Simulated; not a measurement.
Single-point calculation, with input and output: La$_{24}$O$_{35}$ (part 1 of 3)

The run: single-point calculation of La$_{24}$O$_{35}$ (defect cell, 59 atoms in the cell). Method and program: DFT PBE, scalar-relativistic, plane waves, PAW, spin-polarised.

The structure derives from an entry of the Crystallography Open Database.

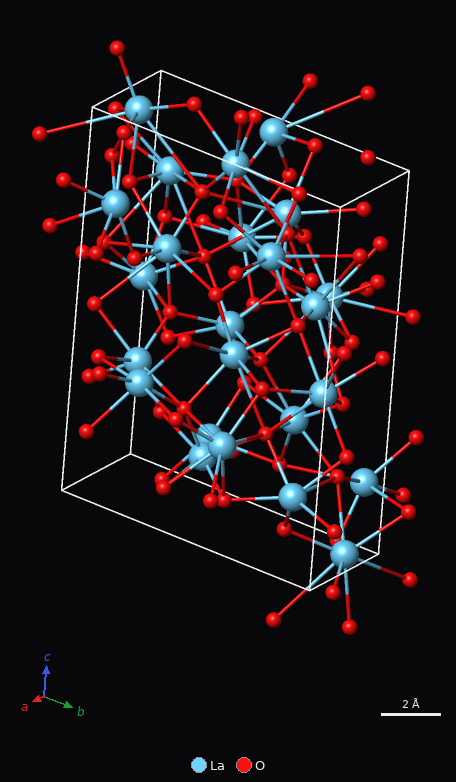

*The structure (ball-and-stick view of the cell of the calculation, seen slightly off an axis; bonded neighbours outside the cell are drawn too). An atom can appear more than once, as a periodic image.*

**Input**
```yaml
crystal:
  lattice:
    - [-5.895, 3.40348, -6.12]
    - [5.895, -3.40348, -6.12]
    - [-5.895, -10.21044, 6.12]
  atoms:
    - { symbol: La, position: [0.9083573686, 0.7217561898, 0.7900758154], spin: 0.5 }
    - { symbol: La, position: [0.3542829412, 0.156346995, 0.813445278] }
    - { symbol: La, position: [0.0764275012, 0.3895804602, 0.6725437627] }
    - { symbol: La, position: [0.5523101518, 0.8184022974, 0.6515423055] }
    - { symbol: La, position: [0.1772085877, 0.0421290463, 0.4916369745] }
    - { symbol: La, position: [0.7234084384, 0.5597309253, 0.4740461179] }
    - { symbol: La, position: [0.350240253, 0.7200338062, 0.309696864] }
    - { symbol: La, position: [0.8827924648, 0.2400322395, 0.3321510093] }
    - { symbol: La, position: [0.5049884139, 0.4132526148, 0.148847585] }
    - { symbol: La, position: [0.0516586295, 0.9350714908, 0.1749902849] }
    - { symbol: La, position: [0.6913532778, 0.1037005576, -0.0091399542] }
    - { symbol: La, position: [0.2273151028, 0.5182620162, -0.0038472778] }
    - { symbol: La, position: [0.4421545607, 0.6503312444, 0.8379840076] }
    - { symbol: La, position: [0.9658595992, 0.1125382635, 0.7737719771], spin: 0.5 }
    - { symbol: La, position: [0.5636422782, 0.2242841422, 0.6481464] }
    - { symbol: La, position: [0.1391041045, 0.7633140619, 0.6224000195] }
    - { symbol: La, position: [0.7647789213, 0.9311366925, 0.473335453] }
    - { symbol: La, position: [0.2806786952, 0.4208553168, 0.4726069268] }
    - { symbol: La, position: [0.902888969, 0.5879651519, 0.260653351] }
    - { symbol: La, position: [0.4776767072, 0.1226520761, 0.3193986412] }
    - { symbol: La, position: [0.1009766958, 0.32945343, 0.1374592046] }
    - { symbol: La, position: [0.648681611, 0.8145761455, 0.1618207832] }
    - { symbol: La, position: [0.262330914, 0.9351266276, 0.0077169421] }
    - { symbol: La, position: [0.8254379326, 0.5326714606, -0.0256109272] }
    - { symbol: O, position: [0.3079415153, 0.4089170972, 0.8500843606] }
    - { symbol: O, position: [0.173805731, 0.6564954265, 0.754845538] }
    - { symbol: O, position: [0.5406505315, 0.0509051863, 0.7744290269] }
    - { symbol: O, position: [0.2987350128, 0.3019436031, 0.6226133514] }
    - { symbol: O, position: [0.796998477, 0.8197061731, 0.6242181489] }
    - { symbol: O, position: [0.5124825147, 0.9455380109, 0.4257025017] }
    - { symbol: O, position: [1.0828165323, 0.4451606597, 0.3091596788] }
    - { symbol: O, position: [0.6043017231, 0.6774482944, 0.2864810822] }
    - { symbol: O, position: [0.2744071617, 0.1757355084, 0.1818410961] }
    - { symbol: O, position: [0.8465126074, 0.3578568267, 0.0859083289] }
    - { symbol: O, position: [0.0843112519, 0.6076727151, 0.1393524379] }
    - { symbol: O, position: [0.8151214856, 0.0448008673, 0.8670172148] }
    - { symbol: O, position: [0.027598094, 0.5419305188, 0.8702835658] }
    - { symbol: O, position: [1.1138507717, 0.9400534773, 0.8043672864] }
    - { symbol: O, position: [0.1063345706, 0.0881778243, 0.6515850755] }
    - { symbol: O, position: [0.0363533689, 0.4444827045, 0.5095662065] }
    - { symbol: O, position: [0.7920653205, 1.1592021764, 0.6269849135] }
    - { symbol: O, position: [0.4126003886, 0.217554748, 0.4657932968] }
    - { symbol: O, position: [0.9334902274, 0.7349600786, 0.4499059745] }
    - { symbol: O, position: [0.7182948333, 1.0307728162, 0.3291374791] }
    - { symbol: O, position: [0.8061799358, 0.028959729, 0.1424361875] }
    - { symbol: O, position: [0.6533758995, 0.5482793017, 0.0845905537] }
    - { symbol: O, position: [0.012221024, 0.838431131, -0.006747149], spin: 0.5 }
    - { symbol: O, position: [0.4459387295, 0.9497479439, 0.9289321496] }
    - { symbol: O, position: [0.6292033412, 0.360298201, 0.8374199957] }
    - { symbol: O, position: [0.3643491027, 0.6360308446, 0.6426030649] }
    - { symbol: O, position: [0.6735673883, 0.7190219593, 0.8250827174] }
    - { symbol: O, position: [0.3452149927, -0.0802067204, 0.5639654495] }
    - { symbol: O, position: [0.8133146482, 0.4936155543, 0.6218022464] }
    - { symbol: O, position: [0.4684241274, 0.5992138339, 0.4466434935] }
    - { symbol: O, position: [0.0899810061, 0.1345297049, 0.3476101435] }
    - { symbol: O, position: [0.6892207861, 0.373122369, 0.2808485443] }
    - { symbol: O, position: [0.3108649407, 0.8953072368, 0.204118236] }
    - { symbol: O, position: [0.9732173862, 0.1250444419, -0.0370242114], spin: 0.5 }
    - { symbol: O, position: [0.4041987743, 0.7287392913, 0.0325359967] }
magnetization:
  spin_polarized: true
basis:
  ecutwfc: 420
  fft_grid_basis: typed
kpoints:
  mp_grid: { grid: [2, 2, 2] }
hamiltonian:
  xc: pbe
  pseudopotentials: { kind: paw }
scf:
  occupations: { method: gaussian, width: 0.05 }
output:
  forces: true
  stress: false
  eigenvalues: true
  bader: true
  write_density: true
  volumetric_format: npy
  populations: true
```

Hardware: 8 threads of Intel Xeon @ 2.50GHz (Skylake/Cascade Lake), 32 GiB of memory available, shared host.

Launched with:
```bash
dft run input.yaml --threads 8 --pin off --max-ram 16384MiB --backend cpu --events-out ev --progress --plain --runs-dir out
```

**Log**
```
La: projections on atomic orbitals take those of the free atom [Kr 4d10] 4f0 5s2 5p6 5d1 6s2, of charge +0.00 (hamiltonian.pseudopotentials.projection_atoms); the dataset's partial waves leave at most 1.9e-5 of an orbital's norm unspanned inside its sphere
Engine: dft, x86_64-unknown-linux-gnu
Pseudopotentials: kind: paw
Pseudopotential: La, paw, valence charge 11, recommended cutoff 420 eV (normal), La.paw
Pseudopotential: O, paw, valence charge 6, recommended cutoff 420 eV (normal), O.paw
Functional definition: PBE
  parameter kappa = 0.804
  parameter beta = 0.06672455060314922
  exchange = pbe_x(kappa = kappa, mu = beta*pi^2/3)
  correlation = pbe_c(beta = beta)
Crystal: 59 atoms, lattice volume = 982.310 Å³
Basis set: ecut = 420 eV, 19233 PW (Γ), exchange–correlation on 128×128×180 points (8 copies of the dense FFT grid, shifted against one another)
Bands: 297, of which v1, the nominal top of the filled ones, is band 237 counted from 1 (236 counted from 0)
Symmetry: 1 space group operations
Space group: P1 (ITA 1), of the structure as read, at distance tolerance 9.9e-5 Å
Magnetic group: BNS 1.1 (UNI 1), of the structure as read, at distance tolerance 9.9e-5 Å
k-points: 8
Non-local potential: La, projectors of the file, l = 0: 3, l = 1: 2, l = 2: 2, l = 3: 3
Non-local potential: O, projectors of the file, l = 0: 2, l = 1: 2, l = 2: 1
PAW form: soft (Blöchl's): semilocal exchange-correlation on the pseudo side does not see the compensation charge
PAW one-centre angular grid: La, 590 points (default); XC on 64 Gauss nodes
PAW one-centre angular grid: O, 110 points (default); XC on 64 Gauss nodes
Initial density: superposition of atomic densities (chi_scale 0.1, normalization cell, long waves kept (reshape's long-wave potential 0.79 eV rms))
Starting moments: Σ|m| = 2 μB on 4 of 59 sites
Initial wavefunctions: pseudopotential atomic-orbital guess
Functional: x = pbe(κ = 0.804, μ = 0.2195149727645171), c = pbe(β = 0.06672455060314922)
SCF iter   1: F=—  HF=-169977.849803 eV  |F-HF|=—  |Δ(HF+E_count)|=         —  Δρ=8.29e-2 (↑8.29e-2 ↓8.03e-2)  dr2=7.30e2  dr2_m=2.62e-1  M=0.163 μB ∫|m|=0.693 μB  β_m=0.30  ethr=3.10e-3  ⟨swp⟩=5.2  Hψ=21288  notcnv=0  defer=33
Mixer restart at iter 1: flushing history
preconditioner: auto → Kerker (q_TF=auto, 2.416 Å⁻¹)  [metal: Δε(μ)=0.031 eV  Ē_g=10.637 eV  σ=0.050 eV  W_gap=0.34  n_scr=236 (ndim 8)  ℏωp=24.5 eV  f_vac=0.000  D(μ)=32.87/eV (n_scr^D=240)]
spin=Collinear: Kerker preconditioning applied to the charge; magnetization (m = ρ↑ − ρ↓) channel mixes plain (no charge-response kernel on spin).
SCF iter   2: F=—  HF=-169957.677076 eV  |F-HF|=—  |Δ(HF+E_count)|=    2.02e1  Δρ=2.89e-2 (↑2.89e-2 ↓2.81e-2)  dr2=5.55e1  dr2_m=1.68e-1  M=0.013 μB ∫|m|=0.466 μB  β_m=0.28  ethr=3.10e-3  ⟨swp⟩=7.4  Hψ=16984  notcnv=0  defer=822
preconditioner: auto → Resta (q_TF=auto, 2.416 Å⁻¹)  ε∞=5.3  [insulator: Δε(μ)=0.143 eV  Ē_g=11.749 eV  σ=0.050 eV  W_gap=0.95  n_scr=236 (ndim 8)  ℏωp=24.5 eV  f_vac=0.000  D(μ)=1.37/eV (n_scr^D=0)  ε∞_Penn≈5.3]
spin=Collinear: Resta preconditioning applied to the charge; magnetization (m = ρ↑ − ρ↓) channel mixes plain (no charge-response kernel on spin).
SCF iter   3: F=—  HF=-169949.346298 eV  |F-HF|=—  |Δ(HF+E_count)|=    8.33e0  Δρ=2.04e-2 (↑1.96e-2 ↓2.04e-2)  dr2=2.28e1  dr2_m=1.32e-1  M=0.071 μB ∫|m|=0.295 μB  β_m=0.56  ethr=3.10e-3  ⟨swp⟩=6.4  Hψ=10027  notcnv=0  defer=838
SCF iter   4: F=—  HF=-169948.204930 eV  |F-HF|=—  |Δ(HF+E_count)|=    1.14e0  Δρ=1.09e-2 (↑1.09e-2 ↓1.01e-2)  dr2=6.91e0  dr2_m=1.18e-2  M=0.036 μB ∫|m|=0.175 μB  β_m=0.55  ethr=3.10e-3  ⟨swp⟩=7.0  Hψ=10114  notcnv=0  defer=859
SCF iter   5: F=—  HF=-169947.571214 eV  |F-HF|=—  |Δ(HF+E_count)|=   6.34e-1  Δρ=4.72e-3 (↑4.54e-3 ↓4.72e-3)  dr2=2.16e0  dr2_m=4.03e-3  M=0.270 μB ∫|m|=0.308 μB  β_m=0.53  ethr=1.46e-3  ⟨swp⟩=7.2  Hψ=8969  notcnv=0  defer=866
SCF iter   6: F=—  HF=-169947.487108 eV  |F-HF|=—  |Δ(HF+E_count)|=   8.41e-2  Δρ=2.59e-3 (↑2.17e-3 ↓2.59e-3)  dr2=4.61e-1  dr2_m=1.07e-2  M=0.753 μB ∫|m|=0.771 μB  β_m=0.61  ethr=4.55e-4  ⟨swp⟩=6.6  Hψ=9549  notcnv=0  defer=855
SCF iter   7: F=—  HF=-169947.596057 eV  |F-HF|=—  |Δ(HF+E_count)|=   1.09e-1  Δρ=2.14e-3 (↑2.14e-3 ↓1.96e-3)  dr2=6.50e-1  dr2_m=6.13e-3  M=1.003 μB ∫|m|=1.017 μB  β_m=0.59  ethr=9.72e-5  ⟨swp⟩=6.2  Hψ=8065  notcnv=0  defer=853
SCF iter   8: F=—  HF=-169947.682766 eV  |F-HF|=—  |Δ(HF+E_count)|=   8.67e-2  Δρ=1.53e-3 (↑1.51e-3 ↓1.53e-3)  dr2=9.22e-2  dr2_m=1.52e-2  M=1.763 μB ∫|m|=1.799 μB  β_m=0.70  ethr=9.72e-5  ⟨swp⟩=5.6  Hψ=7427  notcnv=0  defer=846
SCF iter   9: F=—  HF=-169947.787323 eV  |F-HF|=—  |Δ(HF+E_count)|=   1.05e-1  Δρ=1.47e-3 (↑1.16e-3 ↓1.47e-3)  dr2=1.20e-1  dr2_m=9.28e-3  M=2.023 μB ∫|m|=2.195 μB  β_m=0.84  ethr=1.95e-5  ⟨swp⟩=4.4  Hψ=8584  notcnv=0  defer=845
SCF iter  10: F=—  HF=-169947.868584 eV  |F-HF|=—  |Δ(HF+E_count)|=   8.13e-2  Δρ=1.48e-3 (↑9.60e-4 ↓1.48e-3)  dr2=1.20e-1  dr2_m=6.11e-3  M=2.263 μB ∫|m|=2.742 μB  β_m=0.84  ethr=1.95e-5  ⟨swp⟩=5.9  Hψ=9446  notcnv=0  defer=859
SCF iter  11: F=—  HF=-169947.907044 eV  |F-HF|=—  |Δ(HF+E_count)|=   3.85e-2  Δρ=1.17e-3 (↑7.42e-4 ↓1.17e-3)  dr2=8.80e-2  dr2_m=5.01e-3  M=2.204 μB ∫|m|=2.972 μB  β_m=0.92  ethr=1.95e-5  ⟨swp⟩=4.7  Hψ=7766  notcnv=0  defer=850
SCF iter  12: F=—  HF=-169947.944795 eV  |F-HF|=—  |Δ(HF+E_count)|=   3.78e-2  Δρ=8.83e-4 (↑7.53e-4 ↓8.83e-4)  dr2=7.77e-2  dr2_m=1.58e-3  M=2.094 μB ∫|m|=3.186 μB  β_m=0.92  ethr=1.86e-5  ⟨swp⟩=5.2  Hψ=8211  notcnv=0  defer=853
SCF iter  13: F=—  HF=-169947.946112 eV  |F-HF|=—  |Δ(HF+E_count)|=   1.32e-3  Δρ=7.86e-4 (↑6.98e-4 ↓7.86e-4)  dr2=4.02e-2  dr2_m=1.07e-3  M=2.048 μB ∫|m|=3.260 μB  β_m=0.82  ethr=1.64e-5  ⟨swp⟩=5.8  Hψ=8783  notcnv=0  defer=862
SCF iter  14: F=—  HF=-169947.939375 eV  |F-HF|=—  |Δ(HF+E_count)|=   6.74e-3  Δρ=4.51e-4 (↑3.59e-4 ↓4.51e-4)  dr2=1.43e-2  dr2_m=3.92e-4  M=2.106 μB ∫|m|=3.245 μB  β_m=0.79  ethr=8.47e-6  ⟨swp⟩=3.6  Hψ=8677  notcnv=0  defer=846
SCF iter  15: F=—  HF=-169947.937992 eV  |F-HF|=—  |Δ(HF+E_count)|=   1.38e-3  Δρ=3.65e-4 (↑2.11e-4 ↓3.65e-4)  dr2=4.89e-3  dr2_m=4.87e-4  M=2.133 μB ∫|m|=3.262 μB  β_m=0.90  ethr=3.01e-6  ⟨swp⟩=2.8  Hψ=7083  notcnv=0  defer=844
SCF iter  16: F=—  HF=-169947.939615 eV  |F-HF|=—  |Δ(HF+E_count)|=   1.62e-3  Δρ=2.71e-4 (↑1.82e-4 ↓2.71e-4)  dr2=2.54e-3  dr2_m=3.00e-4  M=2.219 μB ∫|m|=3.286 μB  β_m=0.95  ethr=1.03e-6  ⟨swp⟩=3.1  Hψ=8414  notcnv=0  defer=844
SCF iter  17: F=—  HF=-169947.940895 eV  |F-HF|=—  |Δ(HF+E_count)|=   1.28e-3  Δρ=1.23e-4 (↑9.40e-5 ↓1.23e-4)  dr2=6.05e-4  dr2_m=2.63e-5  M=2.224 μB ∫|m|=3.258 μB  β_m=0.85  ethr=5.37e-7  ⟨swp⟩=4.2  Hψ=8762  notcnv=0  defer=845
SCF iter  18: F=—  HF=-169947.940959 eV  |F-HF|=—  |Δ(HF+E_count)|=   6.44e-5  Δρ=6.41e-5 (↑6.41e-5 ↓6.39e-5)  dr2=2.58e-4  dr2_m=1.14e-5  M=2.241 μB ∫|m|=3.269 μB  β_m=0.82  ethr=1.28e-7  ⟨swp⟩=2.9  Hψ=8278  notcnv=0  defer=844
SCF iter  19: F=—  HF=-169947.940998 eV  |F-HF|=—  |Δ(HF+E_count)|=   3.92e-5  Δρ=5.60e-5 (↑4.65e-5 ↓5.60e-5)  dr2=2.57e-4  dr2_m=1.24e-5  M=2.247 μB ∫|m|=3.272 μB  β_m=0.86  ethr=5.44e-8  ⟨swp⟩=2.9  Hψ=8177  notcnv=0  defer=844
SCF iter  20: F=—  HF=-169947.941042 eV  |F-HF|=—  |Δ(HF+E_count)|=   4.38e-5  Δρ=2.99e-5 (↑2.87e-5 ↓2.99e-5)  dr2=4.84e-5  dr2_m=1.09e-6  M=2.245 μB ∫|m|=3.270 μB  β_m=0.74  ethr=5.43e-8  ⟨swp⟩=3.3  Hψ=7920  notcnv=0  defer=844
SCF iter  21: F=—  HF=-169947.941067 eV  |F-HF|=—  |Δ(HF+E_count)|=   2.46e-5  Δρ=1.26e-5 (↑1.19e-5 ↓1.26e-5)  dr2=5.49e-6  dr2_m=4.20e-7  M=2.250 μB ∫|m|=3.271 μB  β_m=0.74  ethr=1.02e-8  ⟨swp⟩=2.9  Hψ=8176  notcnv=0  defer=844
SCF iter  22: F=—  HF=-169947.941071 eV  |F-HF|=—  |Δ(HF+E_count)|=   4.40e-6  Δρ=9.81e-6 (↑8.54e-6 ↓9.81e-6)  dr2=6.00e-6  dr2_m=3.19e-7  M=2.253 μB ∫|m|=3.272 μB  β_m=0.74  ethr=1.16e-9  ⟨swp⟩=4.0  Hψ=8389  notcnv=0  defer=844
SCF iter  23: F=—  HF=-169947.941073 eV  |F-HF|=—  |Δ(HF+E_count)|=   1.86e-6  Δρ=4.67e-6 (↑4.00e-6 ↓4.67e-6)  dr2=1.25e-6  dr2_m=8.82e-8  M=2.254 μB ∫|m|=3.272 μB  β_m=0.81  ethr=1.16e-9  ⟨swp⟩=3.8  Hψ=7635  notcnv=0  defer=844
SCF iter  24: F=—  HF=-169947.941074 eV  |F-HF|=—  |Δ(HF+E_count)|=   7.63e-7  Δρ=1.89e-6 (↑1.75e-6 ↓1.89e-6)  dr2=1.41e-7  dr2_m=6.84e-9  M=2.255 μB ∫|m|=3.273 μB  β_m=0.77  ethr=2.63e-10  ⟨swp⟩=4.1  Hψ=8589  notcnv=0  defer=844
SCF iter  25: F=—  HF=-169947.941074 eV  |F-HF|=—  |Δ(HF+E_count)|=   7.22e-8  Δρ=9.50e-7 (↑9.08e-7 ↓9.50e-7)  dr2=3.37e-8  dr2_m=1.05e-9  M=2.255 μB ∫|m|=3.273 μB  β_m=0.73  ethr=2.97e-11  ⟨swp⟩=4.2  Hψ=8577  notcnv=0  defer=844
SCF iter  26: F=-169947.941074 eV  HF=-169947.941074 eV  |F-HF|=9.90e-10  |Δ(HF+E_count)|=   6.93e-9  Δρ=3.62e-7 (↑3.62e-7 ↓3.57e-7)  dr2=7.75e-9  dr2_m=4.61e-10  M=2.255 μB ∫|m|=3.273 μB  ethr=7.12e-12  ⟨swp⟩=25.4  Hψ=41725  notcnv=0
SCF 1 converged in 26 iterations: F = -169947.941074 eV  dr2 = 7.75e-9
  greatest PAW one-centre occupation: 0.973 electrons in one spin orbital (limit 2), on the La atom at site 21 (counted from 0), in its partial waves of l = 0
```

The run behind this (59 atoms in its input) took 4.4 min (wall time) on 8 threads of Intel Xeon Platinum 8175M (Skylake/Cascade Lake). The machine was shared with other jobs. The program was a development build.
